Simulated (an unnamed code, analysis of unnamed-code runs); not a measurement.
# monolayer CdBr2 with a Ni adatom (on top): binding, spin and levels

What does the Ni adatom (on top) do on monolayer CdBr2: height, moment, energy and levels? Model: a cell of 27 host atoms with 1 Ni put in.

Program: the unnamed code. Level of theory: plane-wave PAW DFT, PBE; supercells relaxed in a periodic cell with vacuum, the primitive cell and the final single points with the Coulomb interaction cut along the normal. Results are calculated unless marked as measured.

The database entry behind the starting cell has ideal inner coordinates that were not refined, so it need not match the best structure at ambient conditions.

### Step 1. The starting structure

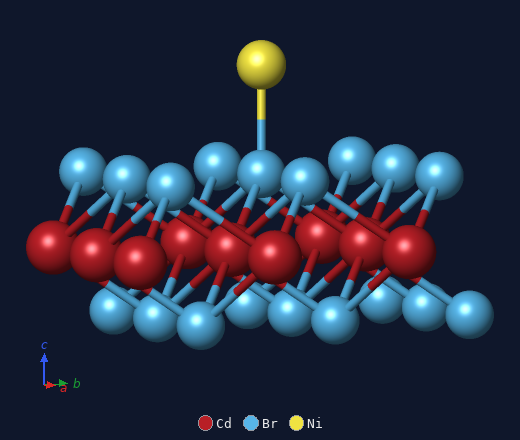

Start, viewed from the side, with the c axis up; cadmium red, bromine blue, nickel yellow. Bonds to atoms that aren't drawn are left out.

The cell holds 28 atoms: 9 Cd, 18 Br and 1 Ni. Cell: a = 12.183 Å, b = 12.183 Å, c = 38.000 Å, α = 90.0°, β = 90.0°, γ = 120.0°. It derives from CdBr2 (CdBr2 monolayer (from R-3m)), repeated 3×3×1. Vacuum lies along c. Nearest the centre at fractional (0.444, 0.556, 0.604): Ni28 at 0.00 Å, Br15 at 2.39 Å, Cd16 at 4.60 Å, Cd4 at 4.60 Å, Cd13 at 4.60 Å, Br6 at 4.71 Å, Br18 at 4.71 Å, Br3 at 4.71 Å.

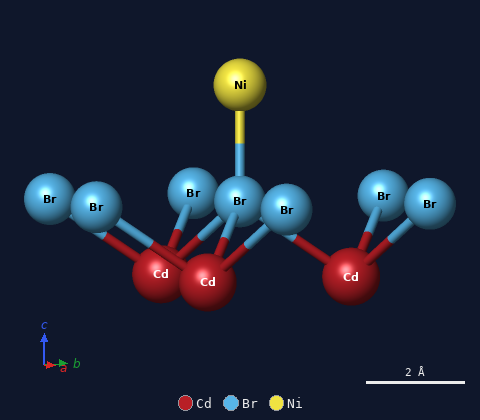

The atoms within 5 Å of the centre.

Structure file:

```xyz
28
Lattice="12.1830 0.0000 0.0000 -6.0915 10.5508 0.0000 0.0000 0.0000 38.0000" Properties=species:S:1:pos:R:3
Cd    2.0305    1.1723   19.0000
Br    0.0000    0.0000   17.4321
Br    0.0000    2.3446   20.5679
Cd    0.0000    4.6892   19.0000
Br   -2.0305    3.5169   17.4321
Br   -2.0305    5.8616   20.5679
Cd   -2.0305    8.2062   19.0000
Br   -4.0610    7.0339   17.4321
Br   -4.0610    9.3785   20.5679
Cd    6.0915    1.1723   19.0000
Br    4.0610    0.0000   17.4321
Br    4.0610    2.3446   20.5679
Cd    4.0610    4.6892   19.0000
Br    2.0305    3.5169   17.4321
Br    2.0305    5.8616   20.5679
Cd    2.0305    8.2062   19.0000
Br    0.0000    7.0339   17.4321
Br    0.0000    9.3785   20.5679
Cd   10.1525    1.1723   19.0000
Br    8.1220    0.0000   17.4321
Br    8.1220    2.3446   20.5679
Cd    8.1220    4.6892   19.0000
Br    6.0915    3.5169   17.4321
Br    6.0915    5.8616   20.5679
Cd    6.0915    8.2062   19.0000
Br    4.0610    7.0339   17.4321
Br    4.0610    9.3785   20.5679
Ni    2.0305    5.8616   22.9558
```

The cell's shortest repeat is 12.2 Å.

### Step 2. The perfect sheet

One layer is cut from the bulk crystal and relaxed, atoms and in-plane cell, with the Coulomb interaction cut along the normal so that the layer doesn't feel its images.

Contents of cell/input.yaml:

```yaml
crystal:
  lattice:
    - [3.95, 0.0, 0.0]
    - [-1.975, 3.4208, 0.0]
    - [0.0, 0.0, 27.111667]
  atoms:
    - { symbol: Cd, position: [0.6666667, 0.3333333, 0.5] }
    - { symbol: Br, position: [0.0, 0.0, 0.4426139] }
    - { symbol: Br, position: [0.3333333, 0.6666667, 0.5573861] }
  periodic: [true, true, false]
basis:
  ecutwfc: 420
  xc_grid: 2
hamiltonian:
  xc: pbe
kpoints:
  mp_grid: { grid: [10, 10, 1] }
scf:
  occupations: { method: fermi_dirac, width: 0.02 }
  max_iter: 100
relax:
  f_tol: 0.005
  max_steps: 60
  cell: {}
output:
  forces: true
checkpoint:
  write: "../cell.run"
  compress: false
  write_wavefunctions: false
  write_every: 100000
```

Run with:

```
dft run input.yaml --threads 4 --pin off --max-ram 10362MiB --backend cpu --events-out ev --progress --plain --runs-dir out
```

Numbers of over 12 decimals in the logs are rounded to 6 here.

Output:

```text
[... repeated set-up lines and file paths are left out, and long positions are rounded to six places ...]
Warning: crystal.periodic: the lattice vector that does not repeat stood 0.000° off the slab's normal, 27.112 Å along it as the deck builds it. [...]
crystal.periodic: the lattice vector that does not repeat stood 0.000° off the slab's normal, 27.112 Å along it as the deck builds it. [...]
Engine: dft, x86_64-unknown-linux-gnu
Pseudopotentials: kind: paw
Pseudopotential: Cd, paw, valence charge 20, recommended cutoff 420 eV (normal), Cd.paw
Pseudopotential: Br, paw, valence charge 7, recommended cutoff 420 eV (normal), Br.paw
Functional definition: PBE
  parameter kappa = 0.804
  parameter beta = 0.066725
  exchange = pbe_x(kappa = kappa, mu = beta*pi^2/3)
  correlation = pbe_c(beta = beta)
Crystal: 3 atoms, lattice volume = 405.680 Å³
Basis set: ecut = 420 eV, 7973 PW (Γ), exchange–correlation on 54×54×432 points (8 copies of the dense FFT grid, shifted against one another)
Bands: 21, of which v1, the nominal top of the filled ones, is band 17 counted from 1 (16 counted from 0)
Symmetry: 12 space group operations
Space group: P-3m1 (ITA 164), of the structure as read, at distance tolerance 7.4e-5 Å
k-points: 14 of 100
Non-local potential: Cd, projectors of the file, l = 0: 3, l = 1: 2, l = 2: 2, l = 3: 1
Non-local potential: Br, projectors of the file, l = 0: 2, l = 1: 2, l = 2: 2
PAW form: soft (Blöchl's): semilocal exchange-correlation on the pseudo side does not see the compensation charge
PAW one-centre angular grid: Cd, 590 points (default); XC on 64 Gauss nodes
PAW one-centre angular grid: Br, 110 points (default); XC on 64 Gauss nodes
Initial density: superposition of atomic densities (neutral atoms: chi_scale 0, normalization atom), corrected by the library's trained network
Initial wavefunctions: pseudopotential atomic-orbital guess
Functional: x = pbe(κ = 0.804, μ = 0.219515), c = pbe(β = 0.066725)
SCF iter   1: F=—  HF=-13823.415173 eV  |F-HF|=—  |Δ(HF+E_count)|=         —  Δρ=3.07e-4  dr2=4.48e-4  ethr=1.77e-3  ⟨swp⟩=17.1  Hψ=2628  notcnv=0
preconditioner: auto → none  [insulator: Δε(μ)=3.427 eV  Ē_g=11.936 eV  σ=0.020 eV  W_gap=1.00  n_scr=16 (ndim 8)  ℏωp=9.4 eV  f_vac=0.773  D(μ)=0.00/eV (n_scr^D=0)  ε∞_Penn≈1.6]
SCF iter   2: F=—  HF=-13823.417429 eV  |F-HF|=—  |Δ(HF+E_count)|=   2.26e-3  Δρ=2.29e-4  dr2=2.56e-4  ethr=1.32e-6  ⟨swp⟩=4.9  Hψ=1275  notcnv=0
SCF iter   3: F=—  HF=-13823.417520 eV  |F-HF|=—  |Δ(HF+E_count)|=   9.02e-5  Δρ=8.50e-5  dr2=3.57e-5  ethr=7.53e-7  ⟨swp⟩=3.4  Hψ=558  notcnv=0
SCF iter   4: F=—  HF=-13823.417714 eV  |F-HF|=—  |Δ(HF+E_count)|=   1.94e-4  Δρ=4.06e-5  dr2=3.66e-6  ethr=1.05e-7  ⟨swp⟩=3.5  Hψ=646  notcnv=0
[...]
relax step   2: F+E_penalty+E_count = -13823.44105405 eV  Δ(F+E_penalty+E_count) = -2.332e-2 eV  max|allowed force component| = 2.929e-1 eV/Å  Δτ_max = 0.1009 Å  P = -0.017 N/m  Ω = 415.340 Å³  energy of the carried Pulay correction = -3.521e-4 eV  fix = [c, alpha, beta]  reactions: c -0.000 N/m  (6 SCF iters, dr2 threshold 3.00e-7 eV, accepted)
[...]
relax step   5: F+E_penalty+E_count = -13823.46664860 eV  Δ(F+E_penalty+E_count) = -3.161e-4 eV  max|allowed force component| = 2.198e-3 eV/Å  Δτ_max = 0.0027 Å  P = +0.019 N/m  Ω = 428.802 Å³  energy of the carried Pulay correction = -8.206e-4 eV  fix = [c, alpha, beta]  reactions: c +0.000 N/m  (5 SCF iters, dr2 threshold 3.28e-8 eV, accepted)
[...]
relax step   6: F+E_penalty+E_count = -13823.46735716 eV  Δ(F+E_penalty+E_count) = -7.086e-4 eV  max|allowed force component| = 2.263e-3 eV/Å  Δτ_max = 0.0000 Å  P = +0.014 N/m  Ω = 428.802 Å³  fix = [c, alpha, beta]  reactions: c +0.000 N/m  stress off target by 1.37e-2 N/m on what of the cell is left free  SCF on the basis re-selected at this cell (its energy is not comparable with the rows above)  (6 SCF iters)
basis re-selected at this cell: Δ(F+E_penalty+E_count) = -7.086e-4 eV, ΔP = -0.006 N/m vs the last step (what re-selecting the basis moved, of the pressure what is left beyond the Pulay correction that the steps carried, after the strain that the cell walked [...]
SCF converged after 6 iterations
Free energy (F): -13823.467357 eV
Harris-Foulkes:  -13823.467357 eV  (|F-HF|=3.40e-10)
Internal energy: -13823.467357 eV  (E = F + TS)
E sigma→0 (E₀):  -13823.467357 eV
Fermi energy:    -5.657935 eV
--- Per-component energies (eV) ---
  E_band       = -953.474207
  E_kinetic    = 769.783522
  E_local      = -49758.781411  (includes V_loc(G=0)·N_el)
  E_nonlocal   = 175.552495
  E_hartree    = 24426.217823
  E_xc         = -703.879221
  E_vxc        = -426.330391  (∫ρ·V_xc dr)
  E_paw        = -8578.368437  (= ΣΔE_a)
  E_vpaw       = -566.133768  (= ΣTr[D̂ρ^β])
  E_aug_tail   = 0.000014  (compensation charges beyond the density's cutoff)
  E_ewald      = 19846.007857
  E_smearing   = -0.000000  (= −TS)
  E_closure    = 0.000000  (closes the sum)
  Σ components = -13823.467357   (vs F -13823.467357, Δ=0.00e0)
--- Forces (eV/Å), atoms counted from 1 ---
  atom   1  Cd     0.00000000     0.00000000     0.00000000
  atom   2  Br     0.00000000     0.00000000     0.00226289
  atom   3  Br    -0.00000000    -0.00000000    -0.00226289
  max |Σ_I F_I| component: 4.34e-19 eV/Å
--- 2D stress c σ (N/m, compression-positive) ---
        0.013727      -0.000000      -0.000000
       -0.000000       0.013727      -0.000000
       -0.000000      -0.000000       0.000000
  P = ½ c Tr σ = 0.0137 N/m
--- Relaxed structure (5 steps of the walk, 5 accepted, 1 SCFs on fresh bases) ---
  F+E_penalty+E_count = -13823.46735716 eV   max|allowed force component| = 2.263e-3 eV/Å   (the final SCF, on the basis selected at the relaxed cell)
  cell:  # Å, volume = 428.8021 Å³
    - [4.061007, 0, 0]
    - [-2.030503, 3.516935, 0]
    - [0, 0, 30.023331]
  atoms:
    - { symbol: Cd, position: [0.666667, 0.333333, 0.451510] }
    - { symbol: Br, position: [-3.3823216819318545e-19, 0, 0.399288] }
    - { symbol: Br, position: [0.333333, 0.666667, 0.503732] }
```

The job ended after 7 s (4 threads of Intel Xeon 6975P-C (Granite Rapids), shared host; peak memory 0.83 GiB).

The in-plane vectors went from 3.950 and 3.950 Å, as in the bulk, to 4.061 and 4.061 Å; the layer is 3.14 Å thick between its outer atoms.

### Step 3. Does the sheet stay flat and symmetric?

The defect-free supercell is relaxed from atoms displaced by 0.08 Å at random. A buckling or a charge-density wave of the sheet itself would otherwise be counted to the defect.

Contents of pristine.relax/input.yaml:

```yaml
crystal:
  lattice:
    - [12.1830202138, 0.0, 0.0]
    - [-6.0915101069, 10.550805, 0.0]
    - [0.0, 0.0, 15.0]
  atoms:
    - { symbol: Cd, position: [0.2222222222, 0.1111111111, 0.5] }
    - { symbol: Br, position: [0.0, 0.0, 0.3954755597] }
    - { symbol: Br, position: [0.1111111111, 0.2222222222, 0.6045244403] }
    - { symbol: Cd, position: [0.2222222222, 0.4444444444, 0.5] }
[... 17 atom lines left out ...]
    - { symbol: Cd, position: [0.8888888889, 0.4444444444, 0.5] }
    - { symbol: Br, position: [0.6666666667, 0.3333333333, 0.3954755597] }
    - { symbol: Br, position: [0.7777777778, 0.5555555556, 0.6045244403] }
    - { symbol: Cd, position: [0.8888888889, 0.7777777778, 0.5] }
    - { symbol: Br, position: [0.6666666667, 0.6666666667, 0.3954755597] }
    - { symbol: Br, position: [0.7777777778, 0.8888888889, 0.6045244403] }
basis:
  ecutwfc: 420
  xc_grid: 2
hamiltonian:
  xc: pbe
kpoints:
  mp_grid: { grid: [2, 2, 1] }
scf:
  occupations: { method: fermi_dirac, width: 0.01 }
  max_iter: 100
output:
  forces: true
relax:
  f_tol: 0.015
  max_steps: 100
  random_displacement: { amplitude: 0.08, seed: 3244 }
```

Output:

```text
[...]
Crystal: 27 atoms, lattice volume = 1928.110 Å³
Basis set: ecut = 420 eV, 37689 PW (Γ), exchange–correlation on 180×180×216 points (8 copies of the dense FFT grid, shifted against one another)
Bands: 184, of which v1, the nominal top of the filled ones, is band 153 counted from 1 (152 counted from 0)
Symmetry: 1 space group operations
k-points: 4
[...]
SCF iter   1: F=—  HF=-124410.952299 eV  |F-HF|=—  |Δ(HF+E_count)|=         —  Δρ=4.03e-4  dr2=2.69e-3  ethr=1.77e-3  ⟨swp⟩=9.5  Hψ=3439  notcnv=0  defer=42
[...]
SCF iter   6: F=-124410.982233 eV  HF=-124410.982233 eV  |F-HF|=3.35e-7  |Δ(HF+E_count)|=   4.39e-7  Δρ=5.28e-6  dr2=7.26e-7  ethr=1.60e-9  ⟨swp⟩=3.0  Hψ=2589  notcnv=0
SCF 1 converged in 6 iterations: F = -124410.982233 eV  dr2 = 7.26e-7
[...]
- { symbol: Cd, position: [0.222071, 0.444577, 0.499713] }
    - { symbol: Br, position: [-0.000266, 0.332647, 0.395486] }
    - { symbol: Br, position: [0.110930, 0.555459, 0.604530] }
    - { symbol: Cd, position: [0.221870, 0.778002, 0.500457] }
    - { symbol: Br, position: [-0.000128, 0.666443, 0.395333] }
    - { symbol: Br, position: [0.110307, 0.888939, 0.604080] }
    - { symbol: Cd, position: [0.554969, 0.111320, 0.498951] }
    - { symbol: Br, position: [0.332586, -0.000354, 0.394704] }
    - { symbol: Br, position: [0.443727, 0.221905, 0.604074] }
    - { symbol: Cd, position: [0.555125, 0.444085, 0.499989] }
[...]
- { symbol: Cd, position: [0.555379, 0.778309, 0.499219] }
[...]
- { symbol: Cd, position: [0.888417, 0.110544, 0.500673] }
[...]
- { symbol: Cd, position: [0.888897, 0.444184, 0.499664] }
    - { symbol: Br, position: [0.666739, 0.333534, 0.394980] }
    - { symbol: Br, position: [0.777620, 0.555375, 0.604092] }
    - { symbol: Cd, position: [0.888204, 0.777345, 0.499099] }
    - { symbol: Br, position: [0.665847, 0.666189, 0.395030] }
    - { symbol: Br, position: [0.777024, 0.888135, 0.604388] }
[key lines of the parts left out:]
SCF converged after 2 iterations
Free energy (F): -124411.202674 eV
Fermi energy:    -1.074315 eV
```

Run time: 29 s. Hardware: 4 threads; peak memory 5.8 GiB.

At a 2×2×1 Γ-centred mesh the symmetric supercell lies within 1 meV an atom of the primitive cell's dense mesh.

It returns to the energy of the symmetric cell, so the symmetric sheet is kept as the host.

### Step 4. Band edges against the vacuum level

With the interaction cut along the normal, the potential far from the sheet is the zero of energy, so band edges and defect states of different cells share one scale, as long as a cell has no dipole along the normal.

Contents of host/input.yaml:

```yaml
crystal:
  lattice:
    - [4.0610067379, 0.0, 0.0]
    - [-2.030503369, 3.516935, 0.0]
    - [0.0, 0.0, 38.0]
  atoms:
    - { symbol: Cd, position: [0.6666666667, 0.3333333333, 0.5] }
    - { symbol: Br, position: [0.0, 0.0, 0.4587403525] }
    - { symbol: Br, position: [0.3333333333, 0.6666666667, 0.5412596475] }
  periodic: [true, true, false]
basis:
  ecutwfc: 420
  xc_grid: 2
hamiltonian:
  xc: pbe
kpoints:
  mp_grid: { grid: [6, 6, 1] }
  band_path: { path: [VBM, CBM], npoints: 1 }
scf:
  occupations: { method: fixed }
  max_iter: 100
output:
  forces: true
  eigenvalues: true
  write_potential: true
  volumetric_format: npy
```

Output:

```text
[...]
Crystal: 3 atoms, lattice volume = 542.727 Å³
Basis set: ecut = 420 eV, 10591 PW (Γ), exchange–correlation on 60×60×512 points (8 copies of the dense FFT grid, shifted against one another)
Bands: 21, of which v1, the nominal top of the filled ones, is band 17 counted from 1 (16 counted from 0)
Symmetry: 12 space group operations
[...]
k-points: 7 of 36
[...]
SCF iter   1: F=—  HF=-13823.464950 eV  |F-HF|=—  |Δ(HF+E_count)|=         —  Δρ=2.41e-4  dr2=2.24e-4  ethr=1.77e-3  ⟨swp⟩=9.0  Hψ=966  notcnv=0  defer=14
[...]
SCF iter   6: F=-13823.467043 eV  HF=-13823.467043 eV  |F-HF|=9.75e-9  |Δ(HF+E_count)|=   1.43e-8  Δρ=3.03e-6  dr2=3.73e-8  ethr=2.94e-10  ⟨swp⟩=30.6  Hψ=2073  notcnv=0
SCF 1 converged in 6 iterations: F = -13823.467043 eV  dr2 = 3.73e-8
[...]
NSCF: frozen V_eff on 7 k-points
[...]
SCF converged after 6 iterations
Free energy (F): -13823.467043 eV
[...]
Internal energy: -13823.467043 eV  (E = F + TS)
E sigma→0 (E₀):  -13823.467043 eV
Fermi energy:    -7.299647 eV
[...]
--- Forces (eV/Å), atoms counted from 1 ---
  atom   1  Cd    -0.00000000     0.00000000     0.00000000
  atom   2  Br     0.00000000     0.00000000     0.00227543
  atom   3  Br    -0.00000000    -0.00000000    -0.00227543
  max |Σ_I F_I| component: 1.85e-17 eV/Å
--- Band table (eV; the first three rows and the last of 7) ---
[...]
[... further k-points left out ...]
  ° read free of the cell's end (the report's vacuum.weakly_bound_levels)
```

Run time: 2.4 s. Hardware: 4 threads; peak memory 0.86 GiB; 7.8 s of CPU time.

Reading the cycles: dr2 is the Hartree energy of the density residual (eV), the measure of convergence; HF is the Harris–Foulkes estimate of the energy, which meets the free energy F at convergence.

The band edges were searched for over the zone, on the density of this mesh. The valence top lies 7.30 eV and the conduction bottom 4.06 eV below the vacuum level: a gap of 3.24 eV.

[end of part 1 of 2]

[Logs are printed without paths, hosts, clocks, repeated set-up lines and the standing remarks that a program may print on its own settings, such as how far it seeks lower states.]

[Hosts, paths, dates, database ids (printed as entryN), source tags and the programs' standing remarks are cut or masked in the printed files.]

[Maps of the electrostatic potential energy from the unnamed code leave out the sawtooth potential of an applied field or a dipole correction, so their vacuum need not be flat.]
